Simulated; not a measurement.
# Si3Ge2: one candidate of a structure search, part 3 of 4

Where does this trial cell of Si3Ge2 go when cell and atoms are let free?

DFT PBE, scalar-relativistic, plane waves, PAW. The steps go on from the part before.

## (4) Final relaxation

The end of the coarse run is made exact in the group found at a tolerance of 0.06 Å and reduced to its primitive cell.

Contents of input.yaml:

```yaml
crystal:
  lattice:
    - [2.9705339893, 0.0, 0.0]
    - [-1.4852669946, 2.5725578975, 0.0]
    - [0.0, 0.0, 21.9873685503]
  atoms:
    - { symbol: Si, position: [0.3333333333, 0.6666666667, 0.1628219444] }
    - { symbol: Si, position: [0.3333333333, 0.6666666667, 0.3371780556] }
    - { symbol: Si, position: [0.3333333333, 0.6666666667, 0.75] }
    - { symbol: Si, position: [0.6666666667, 0.3333333333, 0.25] }
    - { symbol: Si, position: [0.6666666667, 0.3333333333, 0.6628219444] }
    - { symbol: Si, position: [0.6666666667, 0.3333333333, 0.8371780556] }
    - { symbol: Ge, position: [0.3333333333, 0.6666666667, 0.937772317] }
    - { symbol: Ge, position: [0.3333333333, 0.6666666667, 0.562227683] }
    - { symbol: Ge, position: [0.6666666667, 0.3333333333, 0.062227683] }
    - { symbol: Ge, position: [0.6666666667, 0.3333333333, 0.437772317] }
basis:
  ecutwfc: 420
kpoints:
  mp_grid: { grid: [12, 12, 2] }
hamiltonian:
  xc: pbe
scf:
  occupations: { method: gaussian, width: 0.1 }
output:
  forces: true
  stress: true
  eigenvalues: true
  write_density: true
  write_potential: true
  elf: true
  volumetric_format: npy
relax:
  adjacent_minimum: "off"
  f_tol: 0.01
  max_steps: 80
  cell: { stress_tol: 0.05 }
```

Launch:

```
dft run input.yaml --threads 1 --pin off --max-ram 2560MiB --backend cpu --events-out ev --progress --plain --runs-dir out
```

The log of the run:

```text
Warning: RAYON_NUM_THREADS=1 ignored (pool sized by the plan → 1); use --threads N
Engine: dft, x86_64-unknown-linux-gnu
Pseudopotentials: kind: paw
Pseudopotential: Si, paw, valence charge 4, recommended cutoff 420 eV (normal), Si.paw
Pseudopotential: Ge, paw, valence charge 14, recommended cutoff 420 eV (normal), Ge.paw
Functional definition: PBE
  parameter kappa = 0.804
  parameter beta = 0.06672455060314922
  exchange = pbe_x(kappa = kappa, mu = beta*pi^2/3)
  correlation = pbe_c(beta = beta)
Crystal: 10 atoms, lattice volume = 168.025 Å³
Basis set: ecut = 420 eV, 3205 PW (Γ), exchange–correlation on 40×40×300 points (8 copies of the dense FFT grid, shifted against one another)
Bands: 50, of which v1, the nominal top of the filled ones, is band 40 counted from 1 (39 counted from 0)
Symmetry: 24 space group operations
Space group: P63/mmc (ITA 194), of the structure as read, at distance tolerance 5.5e-5 Å
k-points: 38 of 288
Non-local potential: Si, projectors of the file, l = 0: 2, l = 1: 2, l = 2: 2
Non-local potential: Ge, projectors of the file, l = 0: 2, l = 1: 2, l = 2: 3, l = 3: 1
PAW form: soft (Blöchl's): semilocal exchange-correlation on the pseudo side does not see the compensation charge
PAW one-centre angular grid: Si, 110 points (default); XC on 64 Gauss nodes
PAW one-centre angular grid: Ge, 590 points (default); XC on 64 Gauss nodes
Initial density: superposition of atomic densities (neutral atoms: chi_scale 0, normalization atom), corrected by the library's trained network
Initial wavefunctions: pseudopotential atomic-orbital guess
Functional: x = pbe(κ = 0.804, μ = 0.2195149727645171), c = pbe(β = 0.06672455060314922)
SCF iter   1: F=—  HF=-20989.887106 eV  |F-HF|=—  |Δ(HF+E_count)|=         —  Δρ=4.14e-3  dr2=4.82e-1  ethr=1.77e-3  ⟨swp⟩=6.3  Hψ=7545  notcnv=0
preconditioner: auto → Kerker (q_TF=auto, 2.411 Å⁻¹)  [metal: Δε(μ)=0.032 eV  Ē_g=17.406 eV  σ=0.100 eV  W_gap=0.18  n_scr=16 (ndim 8)  ℏωp=25.6 eV  f_vac=0.000  D(μ)=4.67/eV (n_scr^D=14)]
SCF iter   2: F=—  HF=-20989.866066 eV  |F-HF|=—  |Δ(HF+E_count)|=   2.10e-2  Δρ=2.24e-3  dr2=1.46e-1  ethr=6.03e-4  ⟨swp⟩=1.0  Hψ=2208  notcnv=0
SCF iter   3: F=—  HF=-20989.859218 eV  |F-HF|=—  |Δ(HF+E_count)|=   6.85e-3  Δρ=6.98e-4  dr2=1.20e-3  ethr=1.83e-4  ⟨swp⟩=2.0  Hψ=1951  notcnv=0
SCF iter   4: F=—  HF=-20989.858524 eV  |F-HF|=—  |Δ(HF+E_count)|=   6.94e-4  Δρ=2.85e-4  dr2=1.97e-4  ethr=1.50e-6  ⟨swp⟩=2.0  Hψ=3255  notcnv=0
SCF iter   5: F=—  HF=-20989.858529 eV  |F-HF|=—  |Δ(HF+E_count)|=   4.76e-6  Δρ=1.27e-4  dr2=9.88e-5  ethr=2.46e-7  ⟨swp⟩=1.1  Hψ=1761  notcnv=0
SCF iter   6: F=—  HF=-20989.858523 eV  |F-HF|=—  |Δ(HF+E_count)|=   6.02e-6  Δρ=2.35e-5  dr2=2.07e-6  ethr=1.24e-7  ⟨swp⟩=2.0  Hψ=3123  notcnv=0  defer=4
SCF iter   7: F=—  HF=-20989.858523 eV  |F-HF|=—  |Δ(HF+E_count)|=   1.21e-7  Δρ=4.28e-6  dr2=1.12e-7  ethr=2.59e-9  ⟨swp⟩=2.2  Hψ=2333  notcnv=0  defer=4
SCF iter   8: F=-20989.858523 eV  HF=-20989.858523 eV  |F-HF|=7.06e-10  |Δ(HF+E_count)|=   1.29e-9  Δρ=9.14e-7  dr2=1.91e-9  ethr=1.25e-10  ⟨swp⟩=12.2  Hψ=11958  notcnv=0
SCF 1 converged in 8 iterations: F = -20989.858523 eV  dr2 = 1.91e-9
relax step   1: F+E_penalty+E_count = -20989.85852281 eV  Δ(F+E_penalty+E_count) = +0.000e0 eV  max|allowed force component| = 8.845e-2 eV/Å  Δτ_max = 0.0000 Å  P = +0.547 GPa  Ω = 168.025 Å³  (8 SCF iters, dr2 threshold 1.00e-7 eV, accepted)
[... from here on, the SCF cycles and remarks between the steps are left out ...]
relax step   2: F+E_penalty+E_count = -20989.86578951 eV  Δ(F+E_penalty+E_count) = -7.267e-3 eV  max|allowed force component| = 4.012e-2 eV/Å  Δτ_max = 0.0621 Å  P = +0.341 GPa  Ω = 167.218 Å³  energy of the carried Pulay correction = +1.468e-4 eV  (5 SCF iters, dr2 threshold 9.34e-7 eV, accepted)
relax step   3: F+E_penalty+E_count = -20989.86777313 eV  Δ(F+E_penalty+E_count) = -1.984e-3 eV  max|allowed force component| = 8.851e-3 eV/Å  Δτ_max = 0.0222 Å  P = -0.141 GPa  Ω = 168.665 Å³  energy of the carried Pulay correction = -1.161e-4 eV  (5 SCF iters, dr2 threshold 5.41e-7 eV, accepted)
relax step   4: F+E_penalty+E_count = -20989.86837878 eV  Δ(F+E_penalty+E_count) = -6.057e-4 eV  max|allowed force component| = 1.483e-2 eV/Å  Δτ_max = 0.0022 Å  P = +0.029 GPa  Ω = 168.229 Å³  energy of the carried Pulay correction = -3.717e-5 eV  (5 SCF iters, dr2 threshold 8.68e-8 eV, accepted)
relax step   5: F+E_penalty+E_count = -20989.83480300 eV  Δ(F+E_penalty+E_count) = +3.358e-2 eV  max|allowed force component| = 1.115e-1 eV/Å  Δτ_max = 0.0481 Å  P = +3.113 GPa  Ω = 161.029 Å³  energy of the carried Pulay correction = +1.297e-3 eV  (6 SCF iters, dr2 threshold 2.10e-7 eV, rejected (line search))
relax step   6: F+E_penalty+E_count = -20989.86578955 eV  Δ(F+E_penalty+E_count) = +2.589e-3 eV  max|allowed force component| = 4.085e-2 eV/Å  Δτ_max = 0.0255 Å  P = +1.295 GPa  Ω = 165.035 Å³  energy of the carried Pulay correction = +5.476e-4 eV  (8 SCF iters, rejected (line search))
relax step   7: F+E_penalty+E_count = -20989.87273942 eV  Δ(F+E_penalty+E_count) = -4.361e-3 eV  max|allowed force component| = 2.947e-2 eV/Å  Δτ_max = 0.0115 Å  P = +0.327 GPa  Ω = 167.360 Å³  energy of the carried Pulay correction = +1.208e-4 eV  (8 SCF iters, accepted)
relax step   8: F+E_penalty+E_count = -20989.87326935 eV  Δ(F+E_penalty+E_count) = -5.299e-4 eV  max|allowed force component| = 4.263e-2 eV/Å  Δτ_max = 0.0084 Å  P = +0.853 GPa  Ω = 166.142 Å³  energy of the carried Pulay correction = +3.438e-4 eV  (5 SCF iters, dr2 threshold 1.00e-6 eV, accepted)
relax step   9: F+E_penalty+E_count = -20989.87484021 eV  Δ(F+E_penalty+E_count) = -1.571e-3 eV  max|allowed force component| = 3.251e-2 eV/Å  Δτ_max = 0.0019 Å  P = +0.620 GPa  Ω = 166.641 Å³  energy of the carried Pulay correction = +2.522e-4 eV  (3 SCF iters, dr2 threshold 1.00e-6 eV, accepted)
relax step  10: F+E_penalty+E_count = -20989.87725916 eV  Δ(F+E_penalty+E_count) = -2.419e-3 eV  max|allowed force component| = 1.625e-2 eV/Å  Δτ_max = 0.0029 Å  P = +0.223 GPa  Ω = 167.537 Å³  energy of the carried Pulay correction = +8.872e-5 eV  (4 SCF iters, dr2 threshold 1.00e-6 eV, accepted)
relax step  11: F+E_penalty+E_count = -20989.88338760 eV  Δ(F+E_penalty+E_count) = -6.128e-3 eV  max|allowed force component| = 2.624e-2 eV/Å  Δτ_max = 0.0094 Å  P = +0.112 GPa  Ω = 167.714 Å³  energy of the carried Pulay correction = +5.649e-5 eV  (6 SCF iters, dr2 threshold 8.07e-7 eV, accepted)
relax step  12: F+E_penalty+E_count = -20989.94215234 eV  Δ(F+E_penalty+E_count) = -5.876e-2 eV  max|allowed force component| = 1.074e-1 eV/Å  Δτ_max = 0.0228 Å  P = -0.320 GPa  Ω = 167.755 Å³  energy of the carried Pulay correction = +4.894e-5 eV  (6 SCF iters, dr2 threshold 1.00e-6 eV, accepted)
relax step  13: F+E_penalty+E_count = -20989.98931979 eV  Δ(F+E_penalty+E_count) = -4.717e-2 eV  max|allowed force component| = 3.247e-1 eV/Å  Δτ_max = 0.0819 Å  P = -0.482 GPa  Ω = 165.870 Å³  energy of the carried Pulay correction = +3.937e-4 eV  (6 SCF iters, dr2 threshold 1.00e-6 eV, accepted)
relax step  14: F+E_penalty+E_count = -20990.05108387 eV  Δ(F+E_penalty+E_count) = -6.176e-2 eV  max|allowed force component| = 7.888e-2 eV/Å  Δτ_max = 0.0615 Å  P = -0.145 GPa  Ω = 165.339 Å³  energy of the carried Pulay correction = +4.915e-4 eV  (6 SCF iters, dr2 threshold 1.00e-6 eV, accepted)
relax step  15: F+E_penalty+E_count = -20989.99459395 eV  Δ(F+E_penalty+E_count) = +5.649e-2 eV  max|allowed force component| = 4.422e-2 eV/Å  Δτ_max = 0.0634 Å  P = +0.946 GPa  Ω = 164.312 Å³  energy of the carried Pulay correction = +6.817e-4 eV  (6 SCF iters, dr2 threshold 1.00e-6 eV, rejected (line search))
relax step  16: F+E_penalty+E_count = -20990.06302788 eV  Δ(F+E_penalty+E_count) = -1.194e-2 eV  max|allowed force component| = 1.411e-2 eV/Å  Δτ_max = 0.0278 Å  P = -0.079 GPa  Ω = 165.480 Å³  energy of the carried Pulay correction = +4.655e-4 eV  (9 SCF iters, accepted)
relax step  17: F+E_penalty+E_count = -20990.06341283 eV  Δ(F+E_penalty+E_count) = -3.850e-4 eV  max|allowed force component| = 3.379e-3 eV/Å  Δτ_max = 0.0054 Å  P = +0.012 GPa  Ω = 165.204 Å³  energy of the carried Pulay correction = +5.165e-4 eV  (6 SCF iters, dr2 threshold 6.88e-8 eV, accepted)
relax step  18: F+E_penalty+E_count = -20990.06343670 eV  Δ(F+E_penalty+E_count) = -2.387e-5 eV  max|allowed force component| = 1.481e-3 eV/Å  Δτ_max = 0.0002 Å  P = +0.007 GPa  Ω = 165.216 Å³  energy of the carried Pulay correction = +5.142e-4 eV  (6 SCF iters, accepted)
relax step  19: F+E_penalty+E_count = -20990.06508167 eV  Δ(F+E_penalty+E_count) = -1.645e-3 eV  max|allowed force component| = 1.295e-3 eV/Å  Δτ_max = 0.0000 Å  P = +0.035 GPa  Ω = 165.216 Å³  stress off target by 5.15e-2 GPa  SCF on the basis re-selected at this cell (its energy is not comparable with the rows above)  (7 SCF iters)
relax step  20: F+E_penalty+E_count = -20990.06507763 eV  Δ(F+E_penalty+E_count) = +4.044e-6 eV  max|allowed force component| = 5.682e-4 eV/Å  Δτ_max = 0.0006 Å  P = -0.000 GPa  Ω = 165.301 Å³  energy of the carried Pulay correction = -1.701e-5 eV  (6 SCF iters, accepted)
relax step  21: F+E_penalty+E_count = -20990.06510125 eV  Δ(F+E_penalty+E_count) = -2.362e-5 eV  max|allowed force component| = 5.687e-4 eV/Å  Δτ_max = 0.0000 Å  P = +0.000 GPa  Ω = 165.301 Å³  stress off target by 5.41e-4 GPa  SCF on the basis re-selected at this cell (its energy is not comparable with the rows above)  (6 SCF iters)
basis re-selected at this cell: Δ(F+E_penalty+E_count) = -2.362e-5 eV, ΔP = +0.000 GPa vs the last step (what re-selecting the basis moved, of the pressure what is left beyond the Pulay correction that the steps carried, after the strain that the cell walked since its last selection, with what the two solves' SCF thresholds leave and, on support functions, any second-order correction that the steps lacked; it is no measure of the basis error at this ecutwfc). This SCF's stress stands 5.41e-4 GPa from its target on what of the cell is left free (relax.cell.stress_tol is 5.00e-2 GPa) and its largest allowed force component is 5.69e-4 eV/Å (relax.f_tol is 1.00e-2 eV/Å): within both
SCF converged after 6 iterations
Free energy (F): -20990.065101 eV
Harris-Foulkes:  -20990.065101 eV  (|F-HF|=3.64e-12)
Internal energy: -20990.058972 eV  (E = F + TS)
E sigma→0 (E₀):  -20990.062037 eV
Entropy (-TS):   -0.006129 eV (-0.613 meV/atom)
Fermi energy:    10.610683 eV
--- Per-component energies (eV) ---
  E_band       = -358.431389
  E_kinetic    = 681.939995
  E_local      = -14632.140786  (includes V_loc(G=0)·N_el)
  E_nonlocal   = 1813.592320
  E_hartree    = 6778.742980
  E_xc         = -637.147362
  E_vxc        = -543.206280  (∫ρ·V_xc dr)
  E_paw        = -11137.442605  (= ΣΔE_a)
  E_vpaw       = -1236.103864  (= ΣTr[D̂ρ^β])
  E_aug_tail   = 0.001375  (compensation charges beyond the density's cutoff)
  E_ewald      = -3857.604888
  E_smearing   = -0.006129  (= −TS)
  E_closure    = -0.000000  (closes the sum)
  Σ components = -20990.065101   (vs F -20990.065101, Δ=0.00e0)
--- Forces (eV/Å), atoms counted from 1 ---
  atom   1  Si    -0.00000000     0.00000000     0.00024933
  atom   2  Si    -0.00000000     0.00000000    -0.00024933
  atom   3  Si    -0.00000000     0.00000000    -0.00000000
  atom   4  Si     0.00000000    -0.00000000     0.00000000
  atom   5  Si     0.00000000    -0.00000000     0.00024933
  atom   6  Si     0.00000000    -0.00000000    -0.00024933
  atom   7  Ge    -0.00000000     0.00000000     0.00056875
  atom   8  Ge    -0.00000000     0.00000000    -0.00056875
  atom   9  Ge     0.00000000    -0.00000000    -0.00056875
  atom  10  Ge     0.00000000    -0.00000000     0.00056875
  max |Σ_I F_I| component: 5.55e-17 eV/Å
--- Stress (GPa, compression-positive) ---
       -0.000240       0.000000       0.000000
        0.000000      -0.000240      -0.000000
        0.000000      -0.000000       0.000541
  P = ⅓ Tr σ = 0.0000 GPa (0.000 kbar)
--- Band table (eV; the first three rows and the last of 38) ---
  k-point 0: bands = ["-14.1884", "-14.1884", "-14.1806", "-14.1806", "-14.1667", "-14.1667", "-14.1666", "-14.1666", "-14.1648", "-14.1648", "-14.1648", "-14.1648", "-14.0871", "-14.0871", "-14.0871", "-14.0871", "-14.0735", "-14.0735", "-14.0735", "-14.0735", "-3.1447", "-3.0241", "-2.6613", "-2.0942", "-1.9930", "-0.9938", "-0.6064", "0.4021", "1.8280", "2.9158", "4.4697", "6.2674", "6.9460", "9.8305", "9.8403", "13.2372", "13.7054", "16.7044", "17.7080", "17.7080", "17.7169", "17.7169", "18.2387", "18.8014", "18.8014", "18.8871", "18.8871", "19.3736", "19.3736", "19.3915"]
[... 3 lines left out ...]
--- Relaxed structure (19 steps of the walk, 16 accepted, 2 SCFs on fresh bases) ---
  F+E_penalty+E_count = -20990.06510125 eV   max|allowed force component| = 5.687e-4 eV/Å   (the final SCF, on the basis selected at the relaxed cell)
  cell:  # Å, volume = 165.3008 Å³
    - [2.83835297033415, -2.7582960079375666e-11, -1.770179529927472e-29]
    - [-1.4191764851431872, 2.4580857772301843, 1.5734585631174245e-18]
    - [-3.3266864066170384e-31, 1.3448176757869021e-17, 23.692531580205767]
  atoms:
    - { symbol: Si, position: [0.3333333333333333, 0.6666666666666666, 0.159896596411872] }
    - { symbol: Si, position: [0.3333333333333333, 0.6666666666666666, 0.3401034035881281] }
    - { symbol: Si, position: [0.3333333333333333, 0.6666666666666666, 0.7500000000000001] }
    - { symbol: Si, position: [0.6666666666666667, 0.33333333333333337, 0.25000000000000006] }
    - { symbol: Si, position: [0.6666666666666667, 0.33333333333333337, 0.6598965964118721] }
    - { symbol: Si, position: [0.6666666666666667, 0.33333333333333337, 0.8401034035881282] }
    - { symbol: Ge, position: [0.3333333333333333, 0.6666666666666666, 0.9431866707882736] }
    - { symbol: Ge, position: [0.3333333333333333, 0.6666666666666666, 0.5568133292117268] }
    - { symbol: Ge, position: [0.6666666666666667, 0.33333333333333337, 0.0568133292117268] }
    - { symbol: Ge, position: [0.6666666666666667, 0.33333333333333337, 0.4431866707882734] }
```

Wall time 5.4 min (1 thread of AMD EPYC 7R43 (Zen 3), shared host); peak memory 0.61 GiB.

Relaxation path:

| step | energy from step 1 (eV/cell) | largest force component (eV/Å) | pressure (GPa) | volume (Å³) |
| --- | --- | --- | --- | --- |
| 1 | 0.0000 | 0.0884 | 0.55 | 168.02 |
| 2 | -0.0073 | 0.0401 | 0.34 | 167.22 |
| 3 | -0.0093 | 0.0089 | -0.14 | 168.67 |
| 4 | -0.0099 | 0.0148 | 0.03 | 168.23 |
| 5 | 0.0237 | 0.1115 | 3.11 | 161.03 |
| 6 | -0.0073 | 0.0409 | 1.30 | 165.04 |
| 7 | -0.0142 | 0.0295 | 0.33 | 167.36 |
| 8 | -0.0147 | 0.0426 | 0.85 | 166.14 |
| 9 | -0.0163 | 0.0325 | 0.62 | 166.64 |
| 10 | -0.0187 | 0.0162 | 0.22 | 167.54 |
| 11 | -0.0249 | 0.0262 | 0.11 | 167.71 |
| 12 | -0.0836 | 0.1074 | -0.32 | 167.76 |
| 13 | -0.1308 | 0.3247 | -0.48 | 165.87 |
| 14 | -0.1926 | 0.0789 | -0.15 | 165.34 |
| 15 | -0.1361 | 0.0442 | 0.95 | 164.31 |
| 16 | -0.2045 | 0.0141 | -0.08 | 165.48 |
| 17 | -0.2049 | 0.0034 | 0.01 | 165.20 |
| 18 | -0.2049 | 0.0015 | 0.01 | 165.22 |
| 19 | -0.2066 | 0.0013 | 0.04 | 165.22 |
| 20 | -0.2066 | 0.0006 | 0.00 | 165.30 |
| 21 | -0.2066 | 0.0006 | 0.00 | 165.30 |

Step 1 is the start. Steps 19, 21 each repeat the geometry before them on a plane-wave basis chosen anew, so the energy can jump there without any move. Steps 5, 6, 15 were tried and not accepted.

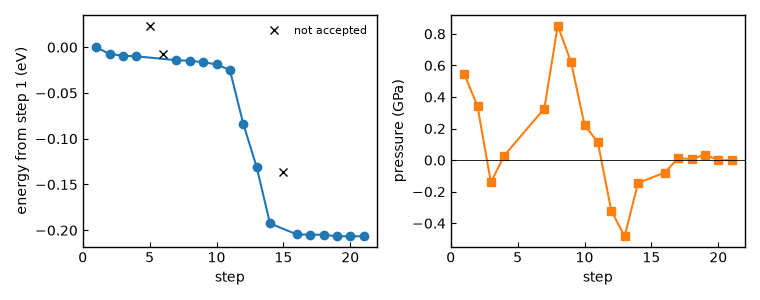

Energy and pressure along the relaxation.

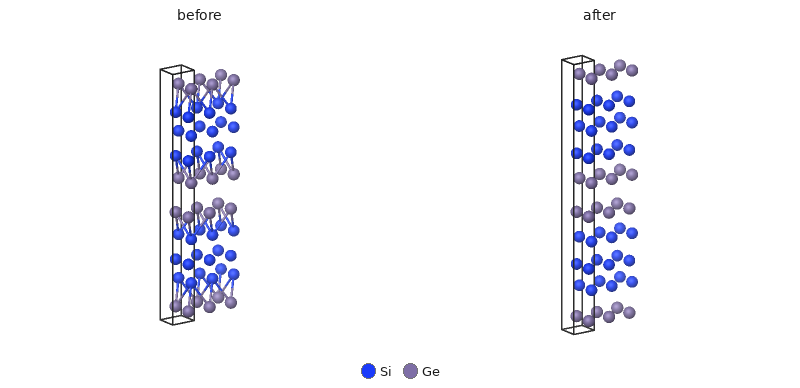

Before and after, at one scale.

|  | before | after | change |
| --- | --- | --- | --- |
| a (Å) | 2.971 | 2.838 | -4.4 % |
| b (Å) | 2.971 | 2.838 | -4.4 % |
| c (Å) | 21.987 | 23.693 | +7.8 % |
| volume (Å³/atom) | 16.80 | 16.53 | -1.6 % |
| shortest distance (Å) | 2.572 | 2.691 | +4.6 % |
| space group (0.01 Å) | P6_3/mmc | P6_3/mmc | same |

The run keeps the 24 symmetry operations of the start, so it could not have lowered the symmetry.

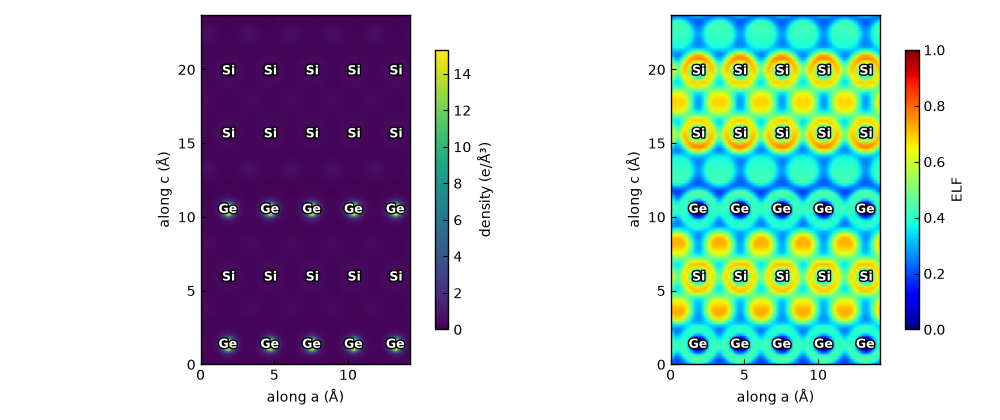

Density (left) and ELF (right) in a lattice plane of the grid's cell (edges 2.84 and 23.69 Å, at 0.333 of the third edge), which holds Si and Ge. Only atoms in the plane are labelled; the density scale stops at 15.30 e/Å³. Both are smooth fields of the valence electrons: close to the nuclei they are not physical.

Outside the cores ELF peaks at 0.77 beside Si, off the lines to its neighbours, 0.9 Å from Si; 0.77 in the shell around Si, 0.9 Å from Si.

(Part 3 of 4 ends here.)
